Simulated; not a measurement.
Single-point calculation, with input and output: Al2Cu

System: Al2Cu (I4/mcm, 6 atoms in the cell).
Method: DFT r2SCAN, scalar-relativistic, plane waves, PAW, no spin polarisation.

The structure derives from an entry of the Crystallography Open Database. Figures and captions count atoms from 1; the log counts them from 0 in places.

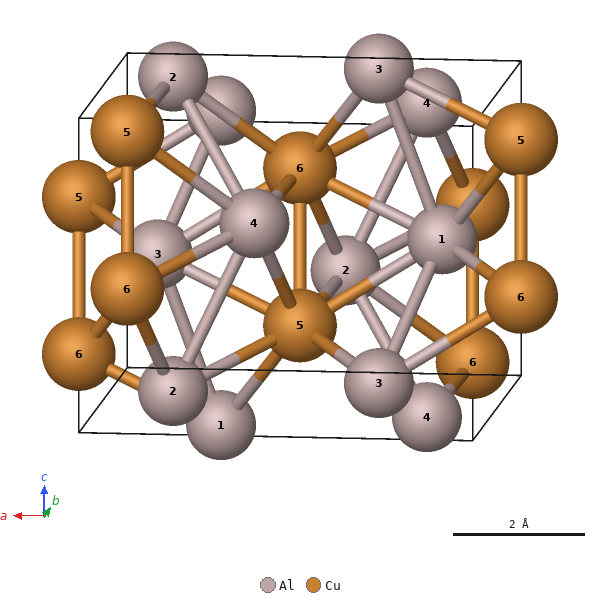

*The structure (ball-and-stick view of the cell 2 times as large as that of the calculation, set on its symmetry axes, seen at an oblique angle; atoms are numbered from 1 in the order of the input). An atom can appear more than once, as a periodic image.*

Results in brief

```json
{"quantity": "outcome", "value": "converged"}
{"quantity": "space group (tolerance 0.01 Å)", "value": "I4/mcm (140)"}
{"quantity": "electrons treated", "value": "50"}
{"quantity": "free energy", "value": "−15425.0908 eV"}
{"quantity": "Fermi energy", "value": "10.202 eV"}
{"quantity": "gap on the k-point mesh", "value": "none (metallic)"}
{"quantity": "pressure", "value": "−4.04 GPa"}
{"quantity": "largest force (length of the vector)", "value": "0.111 eV/Å"}
{"quantity": "hardware", "value": "1 thread of Intel Xeon @ 2.50GHz (Skylake/Cascade Lake), 189 GiB of memory available, shared host"}
{"quantity": "wall time", "value": "25 s"}
{"quantity": "peak memory", "value": "0.61 GiB"}
```

Input
```yaml
crystal:
  lattice:
    - [-3.0335, 3.0335, 2.4385]
    - [3.0335, -3.0335, 2.4385]
    - [3.0335, 3.0335, -2.4385]
  atoms:
    - { symbol: Al, position: [0.1581, 0.6581, 0.8162] }
    - { symbol: Al, position: [0.6581, 0.8419, 0.5] }
    - { symbol: Al, position: [0.8419, 0.3419, 0.1838] }
    - { symbol: Al, position: [0.3419, 0.1581, 0.5] }
    - { symbol: Cu, position: [0.75, 0.75, 0.0] }
    - { symbol: Cu, position: [0.25, 0.25, 0.0] }
basis:
  ecutwfc: 500
kpoints:
  mp_grid: { grid: [6, 6, 6] }
hamiltonian:
  xc: r2scan
scf:
  occupations: { method: gaussian, width: 0.1 }
output:
  forces: true
  stress: true
  eigenvalues: true
```

Run as:
```bash
dft run input.yaml --threads 1 --pin off --max-ram 2560MiB --backend cpu --events-out ev --progress --plain --runs-dir out
```

Output
```
Engine: dft, x86_64-unknown-linux-gnu
Pseudopotentials: kind: paw
Pseudopotential: Al, paw, valence charge 3, recommended cutoff 500 eV (meta_gga), Al.paw
Pseudopotential: Cu, paw, valence charge 19, recommended cutoff 500 eV (meta_gga), Cu.paw
Functional definition: r2SCAN
  parameter k0 = 0.174
  parameter k1 = 0.065
  parameter a1 = 4.9479
  exchange = r2scan_x(k0 = k0, k1 = k1, a1 = a1)
  correlation = r2scan_c
Crystal: 6 atoms, lattice volume = 89.758 Å³
Basis set: ecut = 500 eV, 2233 PW (Γ), exchange–correlation on 144×144×144 points (64 copies of the dense FFT grid, shifted against one another)
Bands: 31, of which v1, the nominal top of the filled ones, is band 25 counted from 1 (24 counted from 0)
Symmetry: 16 space group operations
Space group: I4/mcm (ITA 140), of the structure as read, at distance tolerance 4.5e-5 Å
k-points: 30 of 216
Non-local potential: Al, projectors of the file, l = 0: 2, l = 1: 2, l = 2: 1
Non-local potential: Cu, projectors of the file, l = 0: 3, l = 1: 2, l = 2: 3, l = 3: 1
PAW form: soft (Blöchl's): semilocal exchange-correlation on the pseudo side does not see the compensation charge
PAW frozen core: Al, regenerated for the run's functional (the file was generated under x = pbe(κ = 0.804, μ = 0.2195149727645171), c = pbe(β = 0.06672455060314922))
PAW frozen core: Cu, regenerated for the run's functional (the file was generated under x = pbe(κ = 0.804, μ = 0.2195149727645171), c = pbe(β = 0.06672455060314922))
PAW one-centre angular grid: Al, 302 points (default); XC on 160 Gauss nodes
PAW one-centre angular grid: Cu, 590 points (default); XC on 160 Gauss nodes
Initial density: superposition of atomic densities (neutral atoms: chi_scale 0, normalization atom), corrected by the library's trained network
Initial wavefunctions: pseudopotential atomic-orbital guess
Functional: x = r2scan, c = r2scan; τ floored in thin density (d = 2e-4 eV/Å³)
SCF iter   1: F=—  HF=-15425.145040 eV  |F-HF|=—  |Δ(HF+E_count)|=         —  Δρ=3.03e-2  dr2=6.23e-1  dr2_τ=1.70e-2  ethr=1.77e-3  ⟨swp⟩=7.8  Hψ=4597  notcnv=0  defer=1
preconditioner: auto → Kerker (q_TF=auto, 2.475 Å⁻¹)  [metal: Δε(μ)=0.072 eV  Ē_g=7.723 eV  σ=0.100 eV  W_gap=0.37  n_scr=16 (ndim 8)  ℏωp=22.9 eV  f_vac=0.000  D(μ)=2.99/eV (n_scr^D=16)]
SCF iter   2: F=—  HF=-15425.181640 eV  |F-HF|=—  |Δ(HF+E_count)|=   3.66e-2  Δρ=2.42e-2  dr2=2.74e-1  dr2_τ=3.16e-3  ethr=1.25e-3  ⟨swp⟩=2.0  Hψ=1731  notcnv=0  defer=43
SCF iter   3: F=—  HF=-15425.099627 eV  |F-HF|=—  |Δ(HF+E_count)|=   8.20e-2  Δρ=5.97e-3  dr2=4.25e-2  dr2_τ=7.85e-5  ethr=5.47e-4  ⟨swp⟩=2.0  Hψ=1461  notcnv=0  defer=43
SCF iter   4: F=—  HF=-15425.090491 eV  |F-HF|=—  |Δ(HF+E_count)|=   9.14e-3  Δρ=1.73e-3  dr2=1.93e-3  dr2_τ=1.50e-5  ethr=8.50e-5  ⟨swp⟩=1.0  Hψ=1170  notcnv=0  defer=43
SCF iter   5: F=—  HF=-15425.090953 eV  |F-HF|=—  |Δ(HF+E_count)|=   4.62e-4  Δρ=6.22e-4  dr2=6.18e-4  dr2_τ=2.11e-6  ethr=3.86e-6  ⟨swp⟩=2.0  Hψ=1260  notcnv=0  defer=43
SCF iter   6: F=—  HF=-15425.090831 eV  |F-HF|=—  |Δ(HF+E_count)|=   1.23e-4  Δρ=3.31e-4  dr2=9.91e-5  dr2_τ=2.38e-7  ethr=1.24e-6  ⟨swp⟩=2.4  Hψ=1362  notcnv=0  defer=43
SCF iter   7: F=—  HF=-15425.090832 eV  |F-HF|=—  |Δ(HF+E_count)|=   1.34e-6  Δρ=6.35e-5  dr2=2.71e-6  dr2_τ=1.21e-8  ethr=1.98e-7  ⟨swp⟩=2.3  Hψ=1267  notcnv=0  defer=43
SCF iter   8: F=-15425.090832 eV  HF=-15425.090832 eV  |F-HF|=5.84e-8  |Δ(HF+E_count)|=   1.67e-7  Δρ=1.03e-5  dr2=9.01e-8  dr2_τ=3.30e-10  ethr=2.00e-10  ⟨swp⟩=7.3  Hψ=4511  notcnv=0
SCF 1 converged in 8 iterations: F = -15425.090832 eV  dr2 = 9.01e-8
  greatest PAW one-centre occupation: 1.000 electrons in one spin orbital (limit 2), on the Cu atom at site 5 (counted from 0), in its partial waves of l = 0
```

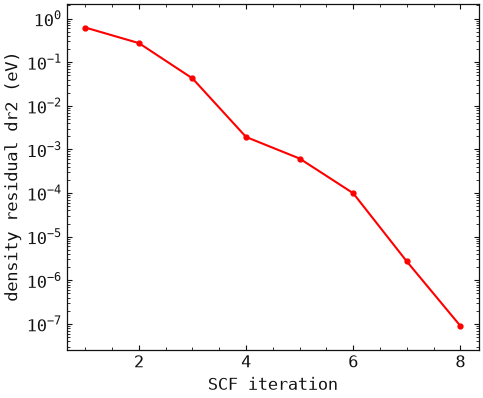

*Convergence of the self-consistent field: density residual dr2 against the SCF iteration.*

The residual falls at every step.

```
SCF converged after 8 iterations
Free energy (F): -15425.090832 eV
Harris-Foulkes:  -15425.090832 eV  (|F-HF|=5.84e-8)
Internal energy: -15425.076885 eV  (E = F + TS)
E sigma→0 (E₀):  -15425.083859 eV
Entropy (-TS):   -0.013946 eV (-2.324 meV/atom)
Fermi energy:    10.202397 eV
--- Per-component energies (eV) ---
  E_band       = -986.052875
  E_kinetic    = 690.286370
  E_local      = -12470.176574  (includes V_loc(G=0)·N_el)
  E_nonlocal   = 816.921446
  E_hartree    = 5654.131041
  E_xc         = -315.860395
  E_vxc        = -377.774815  (∫ρ·V_xc dr)
  E_paw        = -5238.579357  (= ΣΔE_a)
  E_vpaw       = -977.707827  (= ΣTr[D̂ρ^β])
  E_aug_tail   = 0.000301  (compensation charges beyond the density's cutoff)
  E_vtau       = 24.098317  (kinetic-family band-sum trace: ∫τ·v_τ [+ j·A + Jᵃ·Aᵃ] dr)
  E_ewald      = -4560.957069
  E_core_change = -0.842648  (= ΣΔE_core)
  E_smearing   = -0.013946  (= −TS)
  E_closure    = 0.000000  (closes the sum)
  Σ components = -15425.090832   (vs F -15425.090832, Δ=0.00e0)
--- Forces (eV/Å), atoms counted from 1 ---
  atom   1  Al     0.07835812     0.07835812     0.00000000
  atom   2  Al    -0.07835812     0.07835812     0.00000000
  atom   3  Al    -0.07835812    -0.07835812     0.00000000
  atom   4  Al     0.07835812    -0.07835812     0.00000000
  atom   5  Cu     0.00000000     0.00000000     0.00000000
  atom   6  Cu    -0.00000000     0.00000000     0.00000000
  max |Σ_I F_I| component: 2.78e-17 eV/Å
--- Stress (GPa, compression-positive) ---
       -4.662399       0.000000       0.000000
        0.000000      -4.662399       0.000000
        0.000000       0.000000      -2.789879
  P = ⅓ Tr σ = -4.0382 GPa (-40.382 kbar)
--- Band table (eV; the first three rows and the last of 30) ---
  k-point 0: bands = ["-107.3259", "-107.3170", "-63.1497", "-63.1497", "-63.1405", "-63.1405", "-63.1314", "-63.0332", "-1.1229", "4.7662", "4.9938", "4.9938", "5.0442", "5.9439", "6.0627", "6.4180", "6.7167", "6.9781", "6.9781", "7.1074", "7.1074", "8.1468", "8.7840", "8.9454", "8.9454", "9.3419", "10.1305", "10.2190", "11.8945", "11.8945", "12.0048"]
  k-point 1: bands = ["-107.3259", "-107.3170", "-63.1497", "-63.1497", "-63.1405", "-63.1405", "-63.1314", "-63.0332", "-0.8823", "4.2094", "4.9395", "5.0171", "5.0660", "5.8207", "6.1033", "6.1068", "6.2777", "6.5552", "6.9761", "6.9782", "7.4262", "8.2472", "8.3292", "8.7644", "9.1905", "9.5685", "11.0694", "11.3126", "12.5007", "12.5311", "12.6316"]
  k-point 2: bands = ["-107.3259", "-107.3170", "-63.1497", "-63.1497", "-63.1405", "-63.1405", "-63.1314", "-63.0332", "-0.1674", "2.5664", "4.8366", "5.1169", "5.2421", "5.6551", "5.8882", "5.9069", "6.2152", "6.5026", "6.9721", "6.9783", "7.5119", "7.6022", "8.1616", "8.8331", "9.4242", "9.4681", "11.9319", "12.0371", "13.2265", "13.9096", "14.1549"]
  k-point 29: bands = ["-107.3259", "-107.3170", "-63.1497", "-63.1497", "-63.1405", "-63.1405", "-63.1315", "-63.0332", "2.8828", "2.9521", "3.0887", "3.0887", "4.6327", "5.3164", "5.3164", "5.5045", "5.7490", "6.0508", "6.0510", "6.3768", "6.8138", "6.9706", "6.9706", "8.3692", "12.9620", "13.3181", "13.3181", "13.7651", "14.7700", "15.2616", "15.2616"]
```

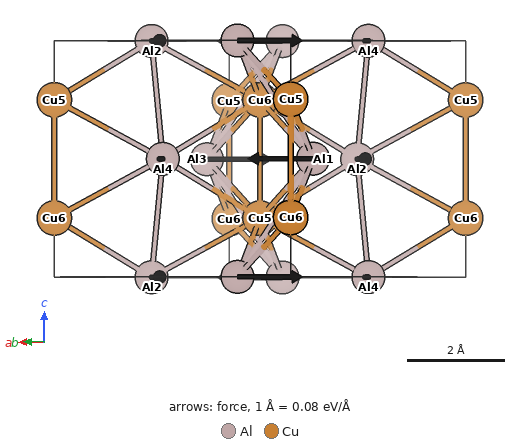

*Forces on the atoms as black arrows (ball-and-stick view of the cell 2 times as large as that of the calculation, set on its symmetry axes, seen at an oblique angle; atoms are numbered from 1 in the order of the input).*

The largest act on all 4 Al atoms (0.11 eV/Å). The geometry is not a stationary point of this energy.

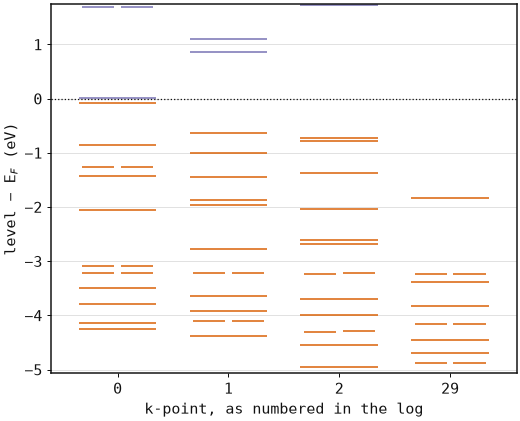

*Kohn–Sham levels near the Fermi level (dotted) at the few k-points that the log prints; levels within 0.02 eV of each other stand side by side.*

The system is metallic on the full mesh.
